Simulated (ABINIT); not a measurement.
## BeTe (F-43m): changed settings of a GW run in ABINIT

What do changed inputs do to GW on BeTe (F-43m)?

Main program and level: ABINIT 10.8.3; PBE and many-body steps on it, plane waves.

### 1. Starting point

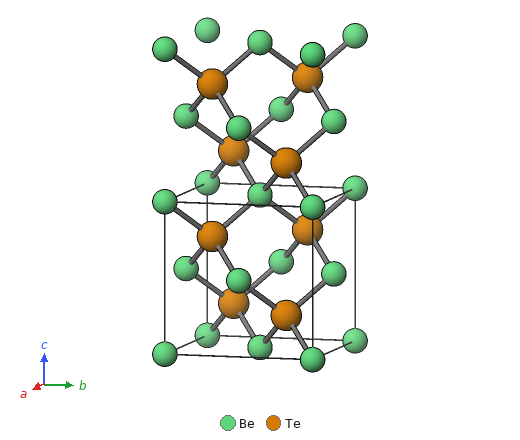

The cell as given, slightly off an axis (beryllium green, tellurium orange). 1×1×2 cells are drawn. This picture shows the conventional cell, with its axes. Bonds to atoms that aren't drawn are left out. Some periodic images of atoms are drawn too.

The cell and positions are those that the Materials Project relaxed with its own functionals (PBE, PBE+U or r2SCAN), kept fixed. Spin-orbit coupling is left out unless a step names it.

### 2. Screening, 4×4×4 mesh, 74 bands, screening to 136.1 eV

This step: ABINIT 10.8.3; RPA screening on PBE, plane waves, norm-conserving pseudopotentials.

The RPA dielectric matrix is built and inverted for each q.

File run.abi:

```
acell 3*1.0 Angstrom
rprim 
  -0.000000000000 2.831458787600 2.831458787600
  2.831458787600 0.000000000000 2.831458787600
  2.831458787600 2.831458787600 0.000000000000
ntypat 2
znucl 4 52
natom 2
typat 1 2
xred 
  0.000000000000 0.000000000000 0.000000000000
  0.750000000000 0.750000000000 0.750000000000
pp_dirpath "pseudos"
pseudos "Be.upf, Te.upf"
ecut 49
ngkpt 4 4 4
nshiftk 1
shiftk 0 0 0
kptopt 1
chksymbreak 0
istwfk *1
occopt 1
irdwfk 1
optdriver 3
nband 74
ecuteps 5
inclvkb 2
awtr 1
symchi 1
indata_prefix "in"
outdata_prefix "out"
tmpdata_prefix "tmp"
```

Run with:

```console
OMP_NUM_THREADS=1 mpirun -n 8 abinit run.abi > log
```

Output:

```text
.Version 10.8.3 of ABINIT. v10.8.2 released Aug 2026.

 Symmetries : space group F-4 3 m (#216); Bravais cF (face-center cubic)
[... echo of the input left out ...]
== DATASET  1 ==================================================================
-   mpi_nproc: 8, omp_nthreads: 1 (-1 if OMP is not activated)

--- !DatasetInfo
iteration_state: {dtset: 1, }
dimensions: {natom: 2, nkpt: 8, mband: 74, nsppol: 1, nspinor: 1, nspden: 1, mpw: 5044, }
cutoff_energies: {ecut:  49.0, pawecutdg:  -1.0, }
electrons: {nelect:   2.80000000E+01, charge:   0.00000000E+00, occopt:   1.00000000E+00, tsmear:   1.00000000E-02, }

 SCREENING: Calculation of the susceptibility and dielectric matrices

 Based on a program developped by R.W. Godby, V. Olevano, G. Onida, and L. Reining.
 Incorporated in ABINIT by V. Olevano, G.-M. Rignanese, and M. Torrent.
.Using double precision arithmetic ; gwpc =  8

[... cell and pseudopotentials left out ...]
--------------------------------------------------------------------------------

 ==== K-mesh for the wavefunctions ====
 Number of points in the irreducible wedge :     8
[... list of points left out ...]
 Together with 24 symmetry operations and time-reversal symmetry
 yields    64 points in the full Brillouin Zone.

 ==== Q-mesh for the screening function ====
 Number of points in the irreducible wedge :     8
[... list of points left out ...]
 Together with 24 symmetry operations and time-reversal symmetry
 yields    64 points in the full Brillouin Zone.

 setmesh: FFT mesh size selected  =    32x   32x   32
          total number of points  =        32768

 vcoul_init : cutoff-mode = AUXILIARY_FUNCTION
 q-points for optical limit:   1
     1)      0.000010    0.000020    0.000030

- screening: taking advantage of time-reversal symmetry
- Maximum band index for partially occupied states nbvw = 14
- Remaining bands to be divided among processors   nbcw = 60
- Number of bands treated by each node ~7

 Number of electrons calculated from density =   28.0000; Expected =   28.0000
 average of density, n =  0.091390
 r_s =    1.3772
 omega_plasma =   29.1612 [eV]

 calculating chi0 at frequencies [eV] :
  1    0.000000E+00    0.000000E+00
  2    0.000000E+00    2.916124E+01

--------------------------------------------------------------------------------
  q-point number  1        q = ( 0.000000, 0.000000, 0.000000) [r.l.u.]
--------------------------------------------------------------------------------
[... chi0 elements left out ...]
 For q-point:  0.000010 0.000020 0.000030
  dielectric constant =   8.9869
  dielectric constant without local fields =  10.3154

  Average fulfillment of the sum rule on Im[epsilon] for q-point    1 :     57.26  [%]
[... wings left out ...]
  q-point number  2        q = ( 0.250000, 0.000000, 0.000000) [r.l.u.]
--------------------------------------------------------------------------------
[... chi0 elements left out ...]
  Average fulfillment of the sum rule on Im[epsilon] for q-point    2 :     69.67  [%]

 [... 6 further q-points ...]
```

Elapsed: 14 s, on 8 MPI ranks of Arm Neoverse V1, shared host; peak memory 1.5 GiB.

Numbers from this step:

```yaml
eps_infinity_with_local_fields_on_this_mesh_along_the_program_s_q_direction: 8.987
the_same_without_local_fields: 10.32
plasma_frequency: 29.16 eV
plane_waves_in_the_screening_matrix: 169
```

Local fields lower ε∞ by 13 %. On a Γ-centred mesh this coarse the value itself is usually too large, while a short band sum pulls it down.

### 3. Base

The self-energy is evaluated for the states that the input lists, and the levels follow from it, in one-shot runs by the linearised quasiparticle equation.

This step: G0W0 on PBE, plane waves, norm-conserving pseudopotentials.

Edit run.abi of step 2 so:

```diff
@@ -23,8 +23,17 @@
 irdwfk 1
-optdriver 3
+optdriver 4
 nband 74
+gwcalctyp 0
+ecutsigx 49
+symsigma 1
+nkptgw 2
+kptgw 
+  0.0000000000 0.0000000000 0.0000000000
+  0.5000000000 0.5000000000 0.0000000000
+bdgw 
+  12 17
+  13 16
 ecuteps 5
-inclvkb 2
-awtr 1
-symchi 1
+irdscr 1
+ppmodel 1
 indata_prefix "in"
```

Output:

```text
.Version 10.8.3 of ABINIT. v10.8.2 released Aug 2026.

 Symmetries : space group F-4 3 m (#216); Bravais cF (face-center cubic)
[... echo of the input left out ...]
== DATASET  1 ==================================================================
-   mpi_nproc: 8, omp_nthreads: 1 (-1 if OMP is not activated)

--- !DatasetInfo
iteration_state: {dtset: 1, }
dimensions: {natom: 2, nkpt: 8, mband: 74, nsppol: 1, nspinor: 1, nspden: 1, mpw: 5044, }
cutoff_energies: {ecut:  49.0, pawecutdg:  -1.0, }
electrons: {nelect:   2.80000000E+01, charge:   0.00000000E+00, occopt:   1.00000000E+00, tsmear:   1.00000000E-02, }

 SIGMA: Calculation of the GW corrections

 Based on a program developped by R.W. Godby, V. Olevano, G. Onida, and L. Reining.
 Incorporated in ABINIT by V. Olevano, G.-M. Rignanese, and M. Torrent.
.Using double precision arithmetic ; gwpc =  8

[... cell and pseudopotentials left out ...]
--------------------------------------------------------------------------------

 ==== K-mesh for the wavefunctions ====
 Number of points in the irreducible wedge :     8
[... list of points left out ...]
 Together with 24 symmetry operations and time-reversal symmetry
 yields    64 points in the full Brillouin Zone.

 ==== Q-mesh for screening function ====
 Number of points in the irreducible wedge :     8
[... list of points left out ...]
 Together with 24 symmetry operations and time-reversal symmetry
 yields    64 points in the full Brillouin Zone.

 vcoul_init : cutoff-mode = AUXILIARY_FUNCTION
 q-points for optical limit:   1
     1)      0.000010    0.000020    0.000030
 setmesh: FFT mesh size selected  =    48x   48x   48
          total number of points  =       110592

 Number of electrons calculated from density =   28.0000; Expected =   28.0000
 average of density, n =  0.091390
 r_s =    1.3772
 omega_plasma =   29.1612 [eV]

 === KS Band Gaps ===
  >>>> For spin  1
   Minimum direct gap =   3.6438 [eV], located at k-point      :   0.0000  0.0000  0.0000
   Fundamental gap    =   2.0272 [eV], Top of valence bands at :   0.0000  0.0000  0.0000
                                       Bottom of conduction at :   0.5000  0.5000  0.0000
 SIGMA fundamental parameters:
 PLASMON POLE MODEL  1
 number of plane-waves for SigmaX                 5029
 number of plane-waves for SigmaC and W            169
 number of plane-waves for wavefunctions          5029
 number of bands                                    74
 number of independent spin polarizations            1
 number of spinorial components                      1
 number of k-points in IBZ                           8
 number of q-points in IBZ                           8
 number of symmetry operations                      24
 number of k-points in BZ                           64
 number of q-points in BZ                           64
 number of frequencies for dSigma/dE                 9
 frequency step for dSigma/dE [eV]                0.25
 number of omega for Sigma on real axis              0
 max omega for Sigma on real axis  [eV]           0.00
 zcut for avoiding poles [eV]                     0.10

 EPSILON^-1 parameters (SCR file):
 dimension of the eps^-1 matrix on file            169
 dimension of the eps^-1 matrix used               169
 number of plane-waves for wavefunctions          5029
 number of bands                                    74
 number of q-points in IBZ                           8
 number of frequencies                               2
 number of real frequencies                          1
 number of imag frequencies                          1

 matrix elements of self-energy operator (all in [eV])

 Perturbative Calculation

--- !SelfEnergy_ee
iteration_state: {dtset: 1, }
kpoint     : [   0.000,    0.000,    0.000, ]
spin       : 1
KS_gap     :    3.644
QP_gap     :    4.614
Delta_QP_KS:    0.970
data: !SigmaeeData |
     Band     E0 <VxcDFT>   SigX SigC(E0)      Z dSigC/dE  Sig(E)    E-E0       E
       12   5.603 -13.365 -15.205   1.210   0.806  -0.241 -13.872  -0.507   5.096
       13   5.603 -13.365 -15.205   1.210   0.806  -0.241 -13.872  -0.507   5.096
       14   5.603 -13.365 -15.205   1.210   0.806  -0.241 -13.872  -0.507   5.096
       15   9.247 -10.410  -5.838  -3.996   0.804  -0.243  -9.947   0.463   9.710
       16   9.247 -10.410  -5.838  -3.996   0.804  -0.243  -9.947   0.463   9.710
       17   9.247 -10.410  -5.838  -3.996   0.804  -0.243  -9.947   0.463   9.710

--- !SelfEnergy_ee
iteration_state: {dtset: 1, }
kpoint     : [   0.500,    0.500,    0.000, ]
spin       : 1
KS_gap     :    4.605
QP_gap     :    5.510
Delta_QP_KS:    0.905
data: !SigmaeeData |
     Band     E0 <VxcDFT>   SigX SigC(E0)      Z dSigC/dE  Sig(E)    E-E0       E
       13   3.025 -11.868 -14.670   1.870   0.792  -0.263 -12.606  -0.738   2.287
       14   3.025 -11.868 -14.670   1.870   0.792  -0.263 -12.606  -0.738   2.287
       15   7.630  -8.950  -5.056  -3.689   0.818  -0.223  -8.782   0.168   7.798
       16   8.313  -9.805  -5.781  -3.707   0.812  -0.231  -9.547   0.258   8.570

== END DATASET(S) ==============================================================
================================================================================

 -outvars: echo values of variables after computation  --------
           etotal      0.0000000000E+00
            nband          74
             nkpt           8
          spgroup         216
 [... the other variables as echoed above ...]

 Calculation completed.
```

Run time: 4.7 s. Hardware: 8 MPI ranks; peak memory 1.3 GiB.

Numbers from this step:

| Property | Result |
| --- | --- |
| G0W0 gap on the points computed | 2.702 eV |
| starting gap on the mesh | 2.027 eV |
| k of the valence top | 0, 0, 0 |
| k of the conduction bottom | 0.5, 0.5, 0 |
| Z at the valence top | 0.806 |
| Z at the conduction bottom | 0.818 |
| least direct G0W0 gap on the computed points | 4.614 eV |

The gap on the mesh goes from 2.03 eV to 2.70 eV, a correction of +0.67 eV.

### 4. Broadening of the poles

Edit run.abi of step 3 so:

```diff
@@ -38,2 +38,3 @@
 ppmodel 1
+zcut 0.01 eV
 indata_prefix "in"
```

Output:

```text
.Version 10.8.3 of ABINIT. v10.8.2 released Aug 2026.

 Symmetries : space group F-4 3 m (#216); Bravais cF (face-center cubic)
[... echo of the input left out ...]
== DATASET  1 ==================================================================
-   mpi_nproc: 8, omp_nthreads: 1 (-1 if OMP is not activated)

--- !DatasetInfo
iteration_state: {dtset: 1, }
dimensions: {natom: 2, nkpt: 8, mband: 74, nsppol: 1, nspinor: 1, nspden: 1, mpw: 5044, }
cutoff_energies: {ecut:  49.0, pawecutdg:  -1.0, }
electrons: {nelect:   2.80000000E+01, charge:   0.00000000E+00, occopt:   1.00000000E+00, tsmear:   1.00000000E-02, }

 SIGMA: Calculation of the GW corrections

 Based on a program developped by R.W. Godby, V. Olevano, G. Onida, and L. Reining.
 Incorporated in ABINIT by V. Olevano, G.-M. Rignanese, and M. Torrent.
.Using double precision arithmetic ; gwpc =  8

[... cell and pseudopotentials left out ...]
--------------------------------------------------------------------------------

 ==== K-mesh for the wavefunctions ====
 Number of points in the irreducible wedge :     8
[... list of points left out ...]
 Together with 24 symmetry operations and time-reversal symmetry
 yields    64 points in the full Brillouin Zone.

 ==== Q-mesh for screening function ====
 Number of points in the irreducible wedge :     8
[... list of points left out ...]
 Together with 24 symmetry operations and time-reversal symmetry
 yields    64 points in the full Brillouin Zone.

 vcoul_init : cutoff-mode = AUXILIARY_FUNCTION
 q-points for optical limit:   1
     1)      0.000010    0.000020    0.000030
 setmesh: FFT mesh size selected  =    48x   48x   48
          total number of points  =       110592

 Number of electrons calculated from density =   28.0000; Expected =   28.0000
[...]
number of omega for Sigma on real axis              0
 max omega for Sigma on real axis  [eV]           0.00
 zcut for avoiding poles [eV]                     0.01

 EPSILON^-1 parameters (SCR file):
 dimension of the eps^-1 matrix on file            169
 dimension of the eps^-1 matrix used               169
 number of plane-waves for wavefunctions          5029
 number of bands                                    74
 number of q-points in IBZ                           8
 number of frequencies                               2
 number of real frequencies                          1
 number of imag frequencies                          1

 matrix elements of self-energy operator (all in [eV])

 Perturbative Calculation

--- !SelfEnergy_ee
iteration_state: {dtset: 1, }
kpoint     : [   0.000,    0.000,    0.000, ]
spin       : 1
KS_gap     :    3.644
QP_gap     :    4.614
Delta_QP_KS:    0.970
data: !SigmaeeData |
     Band     E0 <VxcDFT>   SigX SigC(E0)      Z dSigC/dE  Sig(E)    E-E0       E
       12   5.603 -13.365 -15.205   1.210   0.806  -0.241 -13.872  -0.507   5.096
       13   5.603 -13.365 -15.205   1.210   0.806  -0.241 -13.872  -0.507   5.096
       14   5.603 -13.365 -15.205   1.210   0.806  -0.241 -13.872  -0.507   5.096
[...]
--- !SelfEnergy_ee
iteration_state: {dtset: 1, }
kpoint     : [   0.500,    0.500,    0.000, ]
spin       : 1
KS_gap     :    4.605
QP_gap     :    5.511
Delta_QP_KS:    0.906
data: !SigmaeeData |
     Band     E0 <VxcDFT>   SigX SigC(E0)      Z dSigC/dE  Sig(E)    E-E0       E
[...]
15   7.630  -8.950  -5.056  -3.689   0.818  -0.223  -8.782   0.168   7.798
       16   8.313  -9.805  -5.781  -3.707   0.812  -0.231  -9.547   0.258   8.570

== END DATASET(S) ==============================================================
================================================================================

 -outvars: echo values of variables after computation  --------
           etotal      0.0000000000E+00
            nband          74
             nkpt           8
          spgroup         216
 [... the other variables as echoed above ...]

 Calculation completed.
```

Wall time 4.7 s (8 MPI ranks); peak memory 1.3 GiB.

Numbers from this step:

```
G0W0 gap on the points computed              : 2.702 eV
starting gap on the mesh                     : 2.027 eV
k of the valence top                         : 0, 0, 0
k of the conduction bottom                   : 0.5, 0.5, 0
Z at the valence top                         : 0.806
Z at the conduction bottom                   : 0.818
least direct G0W0 gap on the computed points : 4.614 eV
```

Against G0W0 in ABINIT (4×4×4 mesh, 74 bands, screening to 136.1 eV, Godby-Needs plasmon pole), the gap moves by +0.000 eV.

### 5. No symmetry in the self-energy

Edit run.abi of step 4 so:

```diff
@@ -27,3 +27,3 @@
 ecutsigx 49
-symsigma 1
+symsigma 0
 nkptgw 2
@@ -38,3 +38,2 @@
 ppmodel 1
-zcut 0.01 eV
 indata_prefix "in"
```

Output:

```text
.Version 10.8.3 of ABINIT. v10.8.2 released Aug 2026.

 Symmetries : space group F-4 3 m (#216); Bravais cF (face-center cubic)
[... echo of the input left out ...]
== DATASET  1 ==================================================================
-   mpi_nproc: 8, omp_nthreads: 1 (-1 if OMP is not activated)

--- !DatasetInfo
iteration_state: {dtset: 1, }
dimensions: {natom: 2, nkpt: 8, mband: 74, nsppol: 1, nspinor: 1, nspden: 1, mpw: 5044, }
cutoff_energies: {ecut:  49.0, pawecutdg:  -1.0, }
[...]
Band     E0 <VxcDFT>   SigX SigC(E0)      Z dSigC/dE  Sig(E)    E-E0       E
[...]
15   7.630  -8.950  -5.056  -3.689   0.818  -0.223  -8.782   0.168   7.798
       16   8.313  -9.805  -5.781  -3.707   0.812  -0.231  -9.547   0.258   8.570

== END DATASET(S) ==============================================================
================================================================================

 -outvars: echo values of variables after computation  --------
           etotal      0.0000000000E+00
            nband          74
             nkpt           8
          spgroup         216
 [... the other variables as echoed above ...]

 Calculation completed.
```

The job ended after 16 s (8 MPI ranks; peak memory 1.4 GiB; 2.1 min of CPU time).

Numbers from this step:

| Property | Result |
| --- | --- |
| G0W0 gap on the points computed | 2.702 eV |
| starting gap on the mesh | 2.027 eV |
| k of the valence top | 0, 0, 0 |
| k of the conduction bottom | 0.5, 0.5, 0 |
| least direct G0W0 gap on the computed points | 4.614 eV |

Against G0W0 in ABINIT (4×4×4 mesh, 74 bands, screening to 136.1 eV, Godby-Needs plasmon pole), the gap moves by +0.000 eV.

[end of part 1 of 2]

[Paths, hosts, dates, memory and timing lines, banners, echoed tables and standing remarks are left out of the program output.]

[Logs are printed without paths, hosts, clocks, repeated set-up lines and the standing remarks that a program may print on its own settings, such as how far it seeks lower states.]

[Runs of the session that timed out or met a known fault of the program may be left out.]

[Hosts, paths, dates, database ids (printed as entryN), source tags and the programs' standing remarks are cut or masked in the printed files.]

[G0W0 gaps are taken among the corrected bands and points alone; a level outside them can change the order at an edge.]

[Where the unnamed code stands beside ABINIT at settings called matched, ABINIT's density can come from a denser mesh and the files from another edition; pairs whose starting gaps differed by over 0.03 eV were left out, so agreement reads better than it is.]
